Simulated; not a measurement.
# Charge state −1 of In_Ga in Ga2O3 (R-3c), part 2 of 2

One charge state (−1) of a substitutional impurity in Ga2O3 (R-3c), run in a cell of 80 host atoms with 1 Ga taken out and 1 In put in.

Plane-wave PAW DFT, PBEsol; relaxation and single points of a defect supercell at fixed charge in a uniform background.

So far: Starting point; Relaxation, PBEsol.

## 3. Levels and charges at this geometry

Level of this step: plane-wave PAW DFT, PBEsol; single point of a charged defect supercell on the structure relaxed with PBEsol.

The relaxed structure is kept and the sampling changed to a 2×2×2 shifted mesh. This run also reports how far each state near the gap is spread, and the spin density at the nuclei.

The sampling is now a 2×2×2 shifted mesh.

Input file qm1_M1.point/input.yaml:

```yaml
crystal:
  checkpoint: "../qm1_M1.relax.run"
  host: checkpoint
total_charge: -1
basis:
  ecutwfc: 420
  xc_grid: 2
hamiltonian:
  xc: pbesol
kpoints:
  mp_grid: { grid: [2, 2, 2], shift: [0.5, 0.5, 0.5] }
magnetization:
  spin_polarized: true
  initial_magnetization: 1
  spin_locking: { lock_magnetization: hard }
scf:
  occupations: { method: fermi_dirac, width: 0.01 }
  max_iter: 80
output:
  forces: true
  eigenvalues: true
  charged_corrections:
    epsilon: [4.48, 4.48, 4.35]
    static_epsilon: [13.06, 13.06, 18.86]
    defect_position: [0.572144, 0.572144, 0.572144]
  eigenstates: { localisation: true }
  populations: true
  efg: {}
  band_densities: [{ bands: [v1, v1] }, { bands: [c1, c1] }]
  write_density: true
  write_potential: true
  volumetric_format: npy
checkpoint:
  read: "../qm1_M1.relax.run"
  write: "../qm1_M1.point.run"
  compress: false
  write_wavefunctions: false
  write_every: 100000
```

The run is started by

```console
> dft run input.yaml --threads 8 --pin off --max-ram 22609MiB --backend cpu --events-out ev --progress --plain --runs-dir out
```

Numbers of over 12 decimals in the logs are rounded to 6 here.

Log:

```text
[...]
crystal.checkpoint: the structure is that of <dir>, a `relax` run, at its step 5: its result, under pbesol at a charge of -1 e; 80 atoms read, 0 with a starting moment; crystal.structure_sha256 for this input is
In: output.efg is read without spin–orbit coupling, which moves field gradients at and beside such atoms by some per cent and up to a factor of two; PAW files take it under magnetization.noncollinear and magnetization.spin_orbit
[...]
Crystal: 80 atoms, lattice volume = 776.554 Å³
Basis set: ecut = 420 eV, 15215 PW (Γ), exchange–correlation on 144×144×144 points (8 copies of the dense FFT grid, shifted against one another)
Bands: 433, of which v1, the nominal top of the filled ones, is band 353 counted from 1 (352 counted from 0)
Symmetry: 1 space group operations
[...]
k-points: 4 of 8 (time reversal used)
[...]
Stability of the state it starts from, as read at its close in the collinear treatment: not read negative (Ritz values of 1 − χ₀K, real part plus size of imaginary part, from 1.1 to 1.4, by its mixing steps under no symmetry); [...]
Starting moments: Σ|m| = 1 μB on 80 of 80 sites; this step starts from the density that it was given
[...]
iter 1 solved again at ethr=2.59e-7 eV; its pass at ethr=3.10e-3 eV (dr2=1.83e-3 eV) is discarded
[...]
SCF iter   7: F=-148501.916872 eV  HF=-148501.916872 eV  |F-HF|=8.44e-9  |Δ(HF+E_count)|=   1.81e-8  Δρ=7.41e-7 (↑7.34e-7 ↓7.41e-7)  dr2=1.45e-8  dr2_m=1.35e-10  M=1.000 μB ∫|m|=1.090 μB  ethr=7.84e-12  ⟨swp⟩=6.1  Hψ=17448  notcnv=0
SCF 1 converged in 7 iterations: F = -148501.916872 eV  dr2 = 1.45e-8
[...]
SCF converged after 7 iterations
[...]
Magnetization: 1.0000 μB (353.0000 up, 352.0000 down)
Absolute magnetization: 1.0113 μB (∫|ρ↑−ρ↓|, with the PAW one-centre terms)
[...]
Per-site moments (μB) at R_I (Å): [(0.00556387, 0.796333), (0.00482105, 0.793771), (0.00497625, 0.794618), [... 77 left out ...]
Free energy (F): -148501.916872 eV
[...]
Internal energy: -148501.916872 eV  (E = F + TS)
E sigma→0 (E₀):  -148501.916872 eV
Fermi energy:    12.819117 (↑ 13.623620, ↓ 10.707947) eV
[...]
--- Forces (eV/Å), atoms counted from 1 ---
  atom   1  Ga    -0.00025603    -0.00040146     0.00938913
  atom   2  Ga    -0.00019587     0.00023450     0.00440202
  [... 8 atoms left out ...]
  atom  11  Ga    -0.00100162     0.01425415    -0.00345282
  [... 23 atoms left out ...]
  atom  35  O     -0.05038872     0.02621026    -0.00266305
  [... 3 atoms left out ...]
  atom  39  O      0.00047471     0.01058068     0.01107248
  [... 1 atom left out ...]
  atom  41  Ga    -0.01182365    -0.00831481    -0.00319901
  [... 15 atoms left out ...]
  atom  57  O      0.00147146    -0.05616342    -0.00202868
  [... 2 atoms left out ...]
  atom  60  O     -0.00939693    -0.00541227     0.01124140
  [... 5 atoms left out ...]
  atom  66  O      0.04839789     0.03002047    -0.00257268
  [... 1 atom left out ...]
  atom  68  O      0.00862560    -0.00593279     0.01122233
  [... 4 atoms left out ...]
  atom  73  In    -0.00011299     0.00041729    -0.01211439
  atom  74  Ga    -0.00011164    -0.00013145    -0.01256914
  [... 6 atoms left out ...]
  max |Σ_I F_I| component: 9.92e-6 eV/Å
--- PAW observables at the nuclei: V_zz in 10²¹ V/m², potentials from the cell's mean, atoms counted from 1 ---
  [... 20 lines on atoms farther from the defect left out ...]
  atom  11  Ga V_zz =    +2.464322   η = 0.4450   by run symmetry: allowed
            electrostatic potential = -4134.792760 V   contact ρ = 187015.322596 e/Å³   contact ρ_s (e/Å³): all electrons +1.742983, valence +1.714589
  [... 46 lines on atoms farther from the defect left out ...]
  atom  35  O  V_zz =    -4.335079   η = 0.5666   by run symmetry: allowed
[...]
atom  39  O  V_zz =    -5.476541   η = 0.7454   by run symmetry: allowed
[...]
atom  41  Ga V_zz =    +2.463402   η = 0.4452   by run symmetry: allowed
[...]
atom  57  O  V_zz =    -4.335230   η = 0.5669   by run symmetry: allowed
[...]
atom  60  O  V_zz =    -5.475647   η = 0.7458   by run symmetry: allowed
[...]
atom  66  O  V_zz =    -4.334494   η = 0.5669   by run symmetry: allowed
[...]
atom  68  O  V_zz =    -5.476576   η = 0.7455   by run symmetry: allowed
[...]
atom  73  In V_zz =    +6.551283   η = 0.0002   by run symmetry: allowed
[...]
atom  74  Ga V_zz =    +3.265645   η = 0.0003   by run symmetry: allowed
[...]
F Makov-Payne    = n/a  (the rows are of the electrons' constant alone; dft place-levels tells what screens the charge)
[...]
--- Band table (eV; the first three rows and the last of 8) ---
[...]
[... further k-points left out ...]
--- Löwdin populations: 80 sites ---
  site symbol       q [e]    m [muB]
     0     Ga     12.0382     0.0169
     1     Ga     12.0277     0.0150
  [... 8 atoms left out ...]
    10     Ga     12.0368     0.0173
  [... 23 atoms left out ...]
    34      O      6.6525     0.0116
  [... 3 atoms left out ...]
    38      O      6.6469     0.0109
  [... 1 atom left out ...]
    40     Ga     12.0368     0.0173
  [... 15 atoms left out ...]
    56      O      6.6525     0.0116
  [... 2 atoms left out ...]
    59      O      6.6469     0.0109
  [... 5 atoms left out ...]
    65      O      6.6525     0.0116
  [... 1 atom left out ...]
    67      O      6.6469     0.0109
  [... 4 atoms left out ...]
    72     In     11.8069     0.0250
    73     Ga     12.0395     0.0168
  [... 6 atoms left out ...]
  spilling = 0.003069 (of n_electrons = 705.000000)
--- Band densities, each state counted as filled ---
  window                                       electrons  max residual (eV)  cut levels
  bands: [v1, v1]                    1.000000 + 1.000000             4.7e-5           0
  bands: [c1, c1]                    1.000000 + 1.000000             5.7e-5           0
```

Elapsed: 3.5 min, on 8 threads of Arm Neoverse V2, shared host; peak memory 11 GiB; 24 min of CPU time.

Reading the cycles: dr2 is the Hartree energy of the density residual (eV), the measure of convergence; HF is the Harris–Foulkes estimate of the energy, which meets the free energy F at convergence.

Under PBEsol at a 2×2×2 shifted mesh the largest force component on this structure is 0.06 eV/Å.

From eigenstates.tsv, first k-point; energies on the run's zero. The participation number counts the atoms that a state is spread over, of 80; bands count from 0.

```tsv
spin	band	energy (eV)	occupation	participation	largest share on	share
down	346	8.931	1.00	36.6	O17	0.06
down	347	8.948	1.00	35.6	O30	0.05
down	348	8.961	1.00	47.2	O76	0.03
down	349	8.961	1.00	37.3	O56	0.05
down	350	9.054	1.00	24.3	O35	0.07
down	351	9.082	1.00	22.7	O39	0.08
down	352	12.299	0.00	79.5	In73	0.02
down	353	14.129	0.00	78.9	In73	0.02
down	354	15.224	0.00	25.7	In73	0.15
down	355	15.228	0.00	68.0	Ga11	0.03
down	356	15.272	0.00	68.4	Ga14	0.02
up	347	8.933	1.00	35.7	O30	0.05
up	348	8.946	1.00	47.4	O9	0.03
up	349	8.946	1.00	37.1	O56	0.05
up	350	9.037	1.00	24.4	O35	0.07
up	351	9.066	1.00	22.8	O39	0.08
up	352	12.271	1.00	79.5	In73	0.02
up	353	14.102	0.00	78.8	In73	0.02
up	354	15.193	0.00	24.0	In73	0.16
up	355	15.203	0.00	67.9	Ga11	0.03
up	356	15.248	0.00	68.5	Ga14	0.02
up	357	15.340	0.00	51.2	In73	0.06
```

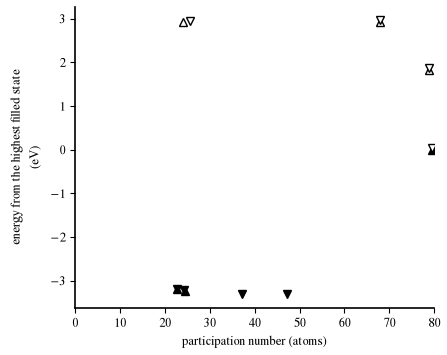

States next to the filling edge at the first k-point: energy against spread. Filled marks are occupied, open marks empty; triangles up and down are the spins.

Löwdin populations of the atoms near the centre, and their excess over far atoms of the same element, which can also hold differences between inequivalent host sites (the log counts sites from 0):

```tsv
atom	distance from the centre (Å)	electrons	excess
In73	0.08	11.807	-
O66	2.09	6.653	0.030
O57	2.09	6.653	0.030
O35	2.09	6.653	0.030
O60	2.15	6.647	0.024
O68	2.15	6.647	0.024
O39	2.15	6.647	0.024
Ga74	2.85	12.039	0.012
```

The atoms' spheres hold 0.58 of the 1 μB, none over 0.01 μB.

Contact couplings A = (2/3) μ0 ge μB gN μN ρs / (2S h), for each element's most abundant magnetic isotope:

```tsv
atom	isotope	distance from the centre (Å)	contact spin density (e/Å³)	A (MHz)
In73	115In	0.08	4.00	583.7
Ga11	69Ga	3.00	1.74	277.9
Ga21	69Ga	3.00	1.74	277.8
Ga41	69Ga	2.99	1.74	277.8
Ga74	69Ga	2.85	1.72	273.6
Ga1	69Ga	3.87	1.71	272.4
Ga63	69Ga	5.33	1.65	263.3
Ga53	69Ga	5.33	1.65	263.3
Ga33	69Ga	5.32	1.65	263.2
Ga52	69Ga	3.66	1.61	256.2
```

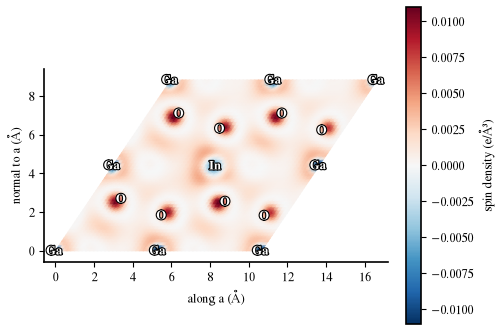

Spin density in the ac plane at fractional y = 0.572, through the centre, with atoms of Ga and O and In within 0.45 Å of it.

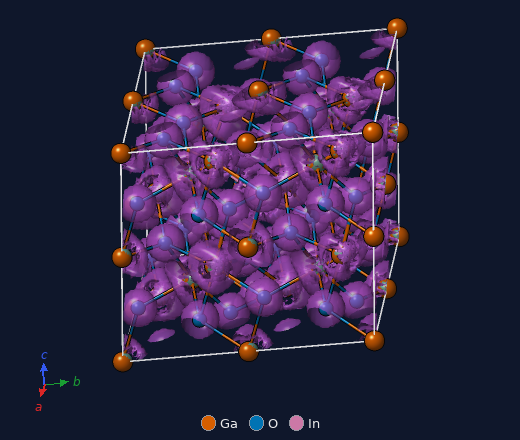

Surfaces of spin density = ±0.0026 e/Å³, which hold about 50 % of the integral of its size. The two colours are the two signs. Bonds to atoms that aren't drawn are left out.

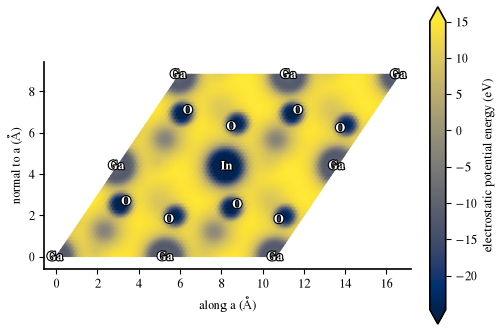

Electrostatic potential energy in the ac plane at fractional y = 0.572, through the centre, with atoms of Ga and O and In within 0.45 Å of it. With pseudopotentials it is smooth inside the atoms' cores, unlike the true potential.

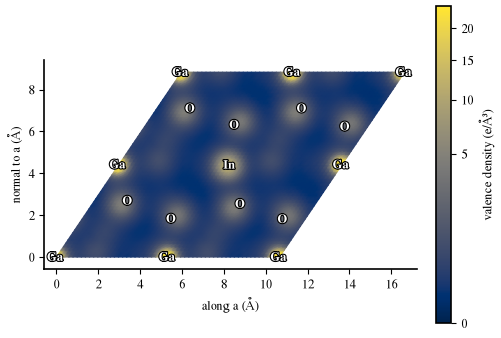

Valence density in the ac plane at fractional y = 0.572, through the centre, with atoms of Ga and O and In within 0.45 Å of it. It is the smooth field of the valence electrons, not physical close to the nuclei. The colour scale is stretched toward low values.

From the caveats of place-levels on the PBEsol run of this state at a 2×2×2 shifted mesh, each cut to its opening words:

- charge −1 (1 μB): it parts from the run at its places by a charge that spreads by about 3.5 Å along one vector (1.4 Å or more is wide), by its potential at epsilon [4.48, 4.48, [...]
- charge −1 (1 μB): a band-filling correction moves a carrier to the host's band edge, which changes its energy by -1.348 eV
- charge −1 (1 μB): its moments are held at its close (magnetization.spin_locking), by a field of 0.520 eV a Bohr magneton, and its energy and levels are of the state that this [...]

## 4. Summary of results

| Quantity | Value |
| --- | --- |
| charge | −1 |
| total moment | 1.00 μB, locked in the input |
| energy gained in the first finished relaxation of this state as set up | 2.77 eV, from the randomly displaced start |
| largest displacement from the ideal sites | 0.16 Å |
| neighbours of In73 | O 2.06, O 2.06, O 2.06, O 2.21, O 2.21, O 2.21 Å |
| move of In73 off its site | 0.09 Å |
| states at the filling edge | highest filled above lowest empty |

What this shows: At charge −1 the cell relaxes by 2.77 eV from its start (a figure that depends in part on that start) in its first finished relaxation; after the last one (PBEsol) atoms stand up to 0.16 Å from the ideal sites. place-levels (PBEsol) holds charge −1 at 1 μB, and puts (0/−1) at 2.71 eV (with band filling) above the valence top, with a gap of 2.70 eV. The energy fell by 2.771 eV from the randomly displaced start; against the sites as typed, O57 ends farthest off, by 0.16 Å, once the mean shift is taken out. Against a neutral run at the same places, place-levels reads the difference in charge as wide (3.48 Å where it is widest against the cell, wide from 1.43 Å); the carrier so read can be that of either run. Under PBEsol at a 2×2×2 shifted mesh, the highest filled level lies above the lowest empty one, over k-points or spin channels, under a smearing of 0.01 eV. Under PBEsol at a 2×2×2 shifted mesh, the place-levels run that reads this state adds a band-filling term of -1.35 eV, which it does where it finds carriers beyond a band edge of the host. Under PBEsol the spin or a carrier reads as spread out; as far as it is, those hyperfine couplings shrink as the cell grows and aren't those of a centre alone. What this leaves open: PBEsol makes the gap too small and tends to spread out bound carriers; spin–orbit coupling, which can matter with heavy atoms, is left out.

[Logs are printed without paths, hosts, clocks, repeated set-up lines and the standing remarks that a program may print on its own settings, such as how far it seeks lower states.]

[Hosts, paths, dates, database ids (printed as entryN), source tags and the programs' standing remarks are cut or masked in the printed files.]

[A defect's name tells the site on which it was built; relaxed atoms can leave that site.]

[For some hosts the program warned that the k-mesh of the response run may be too coarse for force constants and the static dielectric constant; such warnings are not shown here.]
